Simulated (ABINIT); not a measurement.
System: AlNi₃, space group Pm-3m (No. 221).

Starting cell:
```yaml
crystal:
  lattice:
    - [3.52305, 0.00000, 0.00000]
    - [0.00000, 3.52305, 0.00000]
    - [0.00000, 0.00000, 3.52305]
  atoms:
    - { symbol: Ni, position: [0.50000, 0.50000, 0.00000] }
    - { symbol: Ni, position: [0.50000, 0.00000, 0.50000] }
    - { symbol: Ni, position: [0.00000, 0.50000, 0.50000] }
    - { symbol: Al, position: [0.00000, 0.00000, 0.00000] }
```

Computed with ABINIT 10.8.3: plane-wave DFT, collinear spins; energies at scaled volumes of the given cell, shape and fractions fixed, counted from the fit's minimum, third-order Birch-Murnaghan fit. Level: LDA, collinear spin.

k mesh 5×5×5; occupations Fermi–Dirac; smearing width 0.05 eV; potentials JTH PAW LDA v2.0; wave cutoff 1116 eV; program settings ecut fine grid 1714.32 eV.

What does the calculation give for the energy, pressure and cell moment against volume? The volume takes the values 10.28, 10.49, 10.71, 10.93, 11.15, 11.37, 11.59 Å³/atom.

A third-order Birch–Murnaghan fit gives V0 = 10.58 Å³/atom, B0 = 222 GPa and B′ = 4.6. The energy is 6.28 meV/atom at volume 10.28 Å³/atom and 56.33 meV/atom at 11.59 Å³/atom; the lowest computed point is at volume 10.49 Å³/atom (0.50 meV/atom), in a single well. The pressure falls from 6.42 GPa at volume 10.28 Å³/atom to −16.62 GPa at 11.59 Å³/atom, and changes sign near 10.56 Å³/atom. The cell moment rises from 0.00 μB at volume 10.28 Å³/atom to 0.17 μB at 11.59 Å³/atom.

```json
{"volume (Å³/atom)": "10.28", "energy (meV/atom)": "6.28", "pressure (GPa)": "6.42", "cell moment (μB)": "0.00"}
{"volume (Å³/atom)": "10.49", "energy (meV/atom)": "0.50", "pressure (GPa)": "1.37", "cell moment (μB)": "0.00"}
{"volume (Å³/atom)": "10.71", "energy (meV/atom)": "1.18", "pressure (GPa)": "-3.09", "cell moment (μB)": "0.00"}
{"volume (Å³/atom)": "10.93", "energy (meV/atom)": "7.72", "pressure (GPa)": "-7.12", "cell moment (μB)": "0.05"}
{"volume (Å³/atom)": "11.15", "energy (meV/atom)": "19.41", "pressure (GPa)": "-10.68", "cell moment (μB)": "0.11"}
{"volume (Å³/atom)": "11.37", "energy (meV/atom)": "35.98", "pressure (GPa)": "-13.81", "cell moment (μB)": "0.14"}
{"volume (Å³/atom)": "11.59", "energy (meV/atom)": "56.33", "pressure (GPa)": "-16.62", "cell moment (μB)": "0.17"}
```

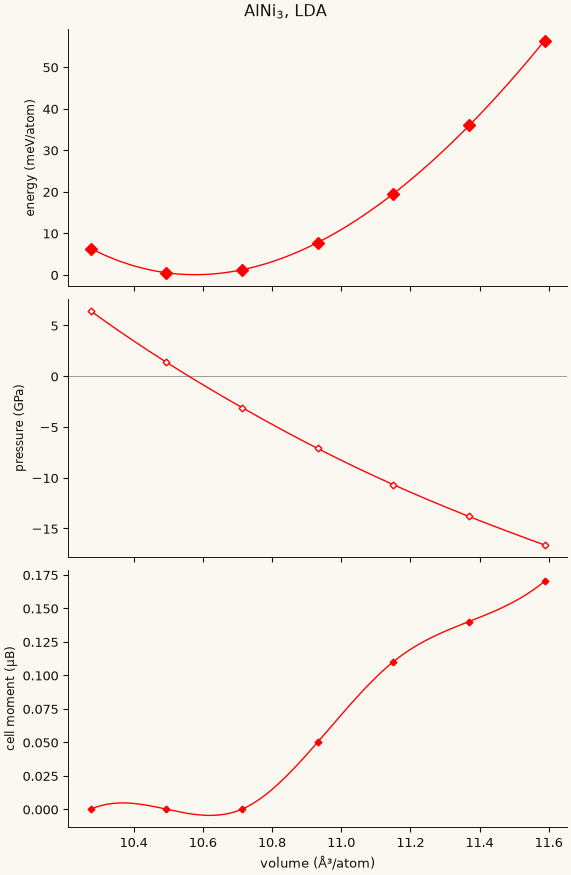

Caveats: coarse k mesh; pressures at fixed basis lie under the slope of the energies.

Timing: the LDA equation of state behind this (4 atoms in its input) took 4.5 min (wall time) on 4 MPI ranks of Arm Neoverse V2. The command was `mpirun --bind-to none -np 4 abinit run.abi > log 2>&1`. The host was shared with other jobs, which can slow a run.
